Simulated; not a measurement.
# GaBr− (quartet): correlated methods under varied settings

What do other methods and options give for GaBr− (quartet) at this geometry, and how long do they take?

The runs use an electronic-structure code, Gaussian basis; the settings change from run to run.

26 further runs of the same task are left out: 11 for a known fault of the program, 7 that didn't finish, 8 set aside as unsound or not needed.

## (1) The geometry

The geometry is a PBE0/def2-TZVPD stationary point (not a proven minimum). No spin-orbit coupling is included. The filled d shell of Ga, Br may be among the frozen orbitals whatever the setting's name suggests; the logs give the count.

2 atoms, charge -1, spin multiplicity 4.

Atoms are counted from 1 here; the program's logs count them from 0.

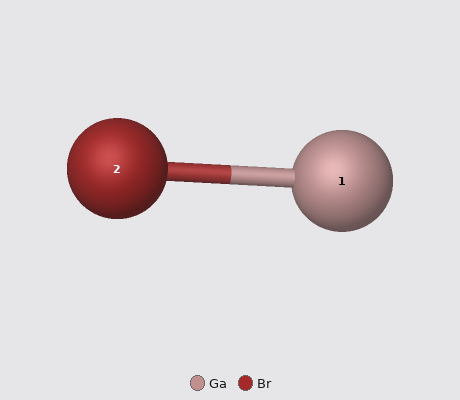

The structure; gallium pink, bromine red; atoms are numbered from 1 in the order of the file.

Geometry (Å):

```csv
atom,x (Å),y (Å),z (Å)
Ga1,0.0000,0.0000,0.0000
Br2,0.0000,0.0000,2.4158
```

## (2) HF/6-31G*

File in.yaml:

```yaml
crystal:
  periodic: [false, false, false]
  atoms:
    - {symbol: Ga, position_ang: [0.000000, 0.000000, 0.000000]}
    - {symbol: Br, position_ang: [0.000000, 0.000000, 2.415800]}
basis:
  gaussian: {orbitals: "6-31G*"}
total_charge: -1
magnetization: {spin_polarized: true, initial_magnetization: 3}
hamiltonian: {xc: hf, pseudopotentials: {relativity: scalar}}
output: {orbitals: {seedname: orbitals}}
```

Command:

```sh
$ dft run in.yaml --threads 1 --pin off --events-out ev --progress --plain --max-ram 2393MiB
```

Standard output:

```text
Functional definition: HF
  name "HF"
  cite "Fock, Z. Phys. 61, 126 (1930) doi:10.1007/BF01340294"
  parent pbe
  exchange = exact_x
  correlation = 0
641 factors; integrals over basis functions are off by at most 7.6e-4 eV
mean field evaluation 1: about -123412.6166 eV, gradient 1.7e1 eV
mean field evaluation 2: about -123412.6420 eV, gradient 1.7e1 eV
mean field evaluation 4: about -123415.9875 eV, gradient 3.5e0 eV
mean field evaluation 8: about -123416.4746 eV, gradient 3.9e-1 eV
mean field evaluation 16: about -123409.5999 eV, gradient 1.8e1 eV
mean field evaluation 32: about -123412.6166 eV, gradient 1.7e1 eV
mean field evaluation 64: about -123395.5578 eV, gradient 2.7e1 eV
mean field -123416.48642144 eV, -4535.4722212889 hartree, gradient 1.9e-5 eV, S^2 3.754863; 0 other end points of the search recorded, 0 dependent functions left out
reference -123416.48642144 eV, -4535.4722212889 hartree; 35, 32 occupied and 35, 38 virtual orbitals, 641 factors
Total energy: -123416.48642144 eV, -4535.4722212889 hartree
Relativity: scalar
```

Wall time 7.5 s (1 thread of Arm Neoverse N1, shared host).

From the report: ⟨S²⟩ of the determinant 3.755 (pure quartet: 3.75).

## (3) MP2 on ROHF/aug-cc-pVDZ

File in.yaml:

```yaml
crystal:
  periodic: [false, false, false]
  atoms:
    - {symbol: Ga, position_ang: [0.000000, 0.000000, 0.000000]}
    - {symbol: Br, position_ang: [0.000000, 0.000000, 2.415800]}
basis:
  gaussian: {orbitals: aug-cc-pVDZ}
total_charge: -1
magnetization: {spin_polarized: false, initial_magnetization: 3}
correlation: {method: mp2, electrons: outside_noble_gas}
```

Launched as before.

Standard output, shortened:

```text
Functional definition: HF
  name "HF"
  cite "Fock, Z. Phys. 61, 126 (1930) doi:10.1007/BF01340294"
  parent pbe
[...]
803 factors; integrals over basis functions are off by at most 8.3e-4 eV
[...]
mean field -122331.77247418 eV, -4495.6097189724 hartree, gradient 2.5e-6 eV, S^2 3.750000; 2 other end points of the search recorded, 0 dependent functions left out
[...]
28 core orbitals not correlated: weight in the atoms' cores, before any rotation towards them, 0.995 or more for the frozen orbitals, at most 0.004 for the correlated occupied ones
reference -122331.77247418 eV, -4495.6097189724 hartree; 7, 4 occupied and 37, 40 virtual orbitals, 803 factors
second order -4.13545448 eV of doubles, -0.01423947 eV of singles
Total energy: -122335.92216812 eV, -4495.7622174122 hartree
```

Run time: 11 s. Hardware: 1 thread of Arm Neoverse N1, shared host.

## (4) MRCISD+Q(relaxed)(3,4)/6-31G

File in.yaml:

```yaml
crystal:
  periodic: [false, false, false]
  atoms:
    - {symbol: Ga, position_ang: [0.000000, 0.000000, 0.000000]}
    - {symbol: Br, position_ang: [0.000000, 0.000000, 2.415800]}
basis:
  gaussian: {orbitals: 6-31G}
total_charge: -1
magnetization: {spin_polarized: false, initial_magnetization: 3}
correlation: {method: fic_mrcisd_q_relaxed, electrons: outside_noble_gas, active_space: {window: {electrons: 3, orbitals: 4}}}
```

The command is unchanged.

Standard output, shortened:

```text
Functional definition: HF
  name "HF"
  cite "Fock, Z. Phys. 61, 126 (1930) doi:10.1007/BF01340294"
  parent pbe
[...]
518 factors; integrals over basis functions are off by at most 6.5e-4 eV
[...]
mean field -122314.48082073 eV, -4494.9742624289 hartree, gradient 3.6e-6 eV, S^2 3.750000; 1 other end points of the search recorded, 0 dependent functions left out
reference -122314.48082073 eV, -4494.9742624289 hartree; 35, 32 occupied and 23, 26 virtual orbitals, 518 factors
state -122314.48082073 eV, -4494.9742624289 hartree
contracted CI cycle   1: correlation 0.00000000 eV, 0.0000000000 hartree, residual 1.01e1 eV
contracted CI cycle   2: correlation -1.49613356 eV, -0.0549818941 hartree, residual 1.44e0 eV
contracted CI cycle   3: correlation -1.55670625 eV, -0.0572078995 hartree, residual 5.06e-1 eV
contracted CI cycle   4: correlation -1.56430001 eV, -0.0574869650 hartree, residual 2.02e-1 eV
contracted CI cycle   5: correlation -1.56530699 eV, -0.0575239707 hartree, residual 6.37e-2 eV
contracted CI cycle   6: correlation -1.56541984 eV, -0.0575281181 hartree, residual 2.35e-2 eV
contracted CI cycle   7: correlation -1.56543239 eV, -0.0575285794 hartree, residual 8.02e-3 eV
contracted CI cycle   8: correlation -1.56543367 eV, -0.0575286262 hartree, residual 2.08e-3 eV
contracted CI cycle   9: correlation -1.56543375 eV, -0.0575286292 hartree, residual 5.80e-4 eV
state -122314.48082073 eV, -4494.9742624289 hartree; corrected -122316.11645923 eV, -4495.0343710353 hartree
WARN: 1 active orbitals are nearly empty or full. The corrections depend on them more than the energy does, and are more stable in an active space without them
Total energy: -122316.11645923 eV, -4495.0343710353 hartree
```

Run time: 6.5 s. Hardware: 1 thread of Arm Neoverse N1, shared host.

From the report: 2 determinants; active occupations 1.00, 1.00, 1.00, 0.00. The report marks this result as in doubt.

## (5) CCSD on UHF/cc-pVDZ

File in.yaml:

```yaml
crystal:
  periodic: [false, false, false]
  atoms:
    - {symbol: Ga, position_ang: [0.000000, 0.000000, 0.000000]}
    - {symbol: Br, position_ang: [0.000000, 0.000000, 2.415800]}
basis:
  gaussian: {orbitals: cc-pVDZ}
total_charge: -1
magnetization: {spin_polarized: true, initial_magnetization: 3}
hamiltonian: {pseudopotentials: {relativity: none}}
correlation: {method: ccsd, electrons: outside_noble_gas}
```

Launched as before.

Standard output, shortened:

```text
Functional definition: HF
  name "HF"
  cite "Fock, Z. Phys. 61, 126 (1930) doi:10.1007/BF01340294"
  parent pbe
[...]
636 factors; integrals over basis functions are off by at most 5.5e-4 eV
[...]
mean field -122331.46946142 eV, -4495.5985834592 hartree, gradient 2.5e-6 eV, S^2 3.753859; 3 other end points of the search recorded, 0 dependent functions left out
determinant -122331.46946142 eV, -4495.5985834592 hartree, with singles and doubles -122335.72451071 eV, -4495.7549536362 hartree
determinant -122329.00321786 eV, -4495.5079506798 hartree, with singles and doubles -122333.40029910 eV, -4495.6695404351 hartree
determinant -122328.27275067 eV, -4495.4811065060 hartree, with singles and doubles -122332.74139007 eV, -4495.6453259748 hartree
28 core orbitals not correlated: weight in the atoms' cores, before any rotation towards them, 0.995 or more for the frozen orbitals, at most 0.004 for the correlated occupied ones
reference -122331.46946142 eV, -4495.5985834592 hartree; 7, 4 occupied and 19, 22 virtual orbitals, 636 factors
second order -3.81046109 eV of doubles, -0.00000000 eV of singles
cycle   1  -4.25522688 eV  change   -1.8e-4 eV  update   6.0e-4
[...]
cycle   7  -4.25542344 eV  change    2.9e-7 eV  update   1.2e-6
Total energy: -122335.72488486 eV, -4495.7549673861 hartree
```

It took 8 s on 1 thread of Arm Neoverse N1, shared host.

From the report: ⟨S²⟩ of the determinant 3.754 (pure quartet: 3.75); correlation -4.2554 eV; T1 0.017; largest double amplitude 0.05.

## (6) BCCD on UHF/6-31G

File in.yaml:

```yaml
crystal:
  periodic: [false, false, false]
  atoms:
    - {symbol: Ga, position_ang: [0.000000, 0.000000, 0.000000]}
    - {symbol: Br, position_ang: [0.000000, 0.000000, 2.415800]}
basis:
  gaussian: {orbitals: 6-31G}
total_charge: -1
magnetization: {spin_polarized: true, initial_magnetization: 3}
correlation: {method: bccd, electrons: outside_noble_gas, diis_vectors: 1}
```

The command is unchanged.

Standard output, shortened:

```text
Functional definition: HF
  name "HF"
  cite "Fock, Z. Phys. 61, 126 (1930) doi:10.1007/BF01340294"
  parent pbe
[...]
518 factors; integrals over basis functions are off by at most 6.5e-4 eV
[...]
mean field -122314.50268940 eV, -4494.9750660877 hartree, gradient 4.6e-6 eV, S^2 3.752343; 3 other end points of the search recorded, 0 dependent functions left out
determinant -122314.50268940 eV, -4494.9750660877 hartree, with singles and doubles -122316.07673978 eV, -4495.0329113722 hartree
determinant -122312.34938150 eV, -4494.8959334821 hartree, with singles and doubles -122314.04751372 eV, -4494.9583386900 hartree
determinant -122311.24208462 eV, -4494.8552410723 hartree, with singles and doubles -122312.86056795 eV, -4494.9147192376 hartree
28 core orbitals not correlated: weight in the atoms' cores, before any rotation towards them, 0.990 or more for the frozen orbitals, at most 0.008 for the correlated occupied ones
reference -122314.50268940 eV, -4494.9750660877 hartree; 7, 4 occupied and 23, 26 virtual orbitals, 518 factors
second order -1.32180989 eV of doubles, -0.00000000 eV of singles
cycle   1  -1.58961299 eV  change   -2.3e-1 eV  update   1.4e-2
[...]
cycle  10  -1.59596248 eV  change    2.4e-6 eV  update   1.2e-5
Total energy: -122316.09865187 eV, -4495.0337166269 hartree
```

Run time: 7.5 s. Hardware: 1 thread of Arm Neoverse N1, shared host.

From the report: ⟨S²⟩ of the determinant 3.752 (pure quartet: 3.75); correlation -1.5960 eV; largest double amplitude 0.05.

## (7) HF/6-31G*

File in.yaml:

```yaml
crystal:
  periodic: [false, false, false]
  atoms:
    - {symbol: Ga, position_ang: [0.000000, 0.000000, 0.000000]}
    - {symbol: Br, position_ang: [0.000000, 0.000000, 2.415800]}
basis:
  gaussian: {orbitals: "6-31G*"}
total_charge: -1
magnetization: {spin_polarized: false, initial_magnetization: 3}
hamiltonian: {xc: hf}
output: {forces: true, orbitals: {seedname: orbitals}}
```

Same command.

Standard output, shortened:

```text
Functional definition: HF
  name "HF"
  cite "Fock, Z. Phys. 61, 126 (1930) doi:10.1007/BF01340294"
  parent pbe
[...]
642 factors; integrals over basis functions are off by at most 7.6e-4 eV
[...]
mean field -122317.20819817 eV, -4495.0744917014 hartree, gradient 1.6e-5 eV, S^2 3.750000; 0 other end points of the search recorded, 0 dependent functions left out
[...]
reference -122317.20819817 eV, -4495.0744917014 hartree; 35, 32 occupied and 35, 38 virtual orbitals, 642 factors
Total energy: -122317.20819817 eV, -4495.0744917014 hartree
Atom 0 at     0.000000     0.000000     0.000000 Å, force    -0.000000     0.000000    -0.401176 eV/Å
Atom 1 at     0.000000     0.000000     2.415800 Å, force     0.000000    -0.000000     0.401176 eV/Å
Dipole moment:    -0.000000    -0.000000     0.340155 e Å
```

It took 6.5 s on 1 thread of Arm Neoverse N1, shared host.

## (8) The runs in one table

Where basis and cores are those of an earlier UCCSDT(Q)/aug-cc-pVDZ run (-122336.5922 eV), and the state is the same kind, the miss against it is given. † marks a result that the program doubts.

```csv
level,correlated,functions,energy (eV),from UCCSDT(Q) (meV),time
HF/6-31G* (relativity set),,70,-123416.4864,,7.5 s
MP2 on ROHF/aug-cc-pVDZ,outside noble gas,72,-122335.9222,670.0,11 s
"MRCISD+Q(relaxed)(3,4)/6-31G †",outside noble gas,58,-122316.1165,,6.5 s
CCSD on UHF/cc-pVDZ,outside noble gas,54,-122335.7249,,8 s
BCCD on UHF/6-31G,outside noble gas,58,-122316.0987,,7.5 s
HF/6-31G*,,70,-122317.2082,,6.5 s
```

## (9) Outcome

| quantity | value |
| --- | --- |
| runs | 6 |
| quickest | HF/6-31G*, 6.5 s |
| slowest | MP2 on ROHF/aug-cc-pVDZ, 11 s |

**Reading.** Total energies in different bases, with other cores or another treatment of relativity can't be set against each other. The times lie within a factor of two.
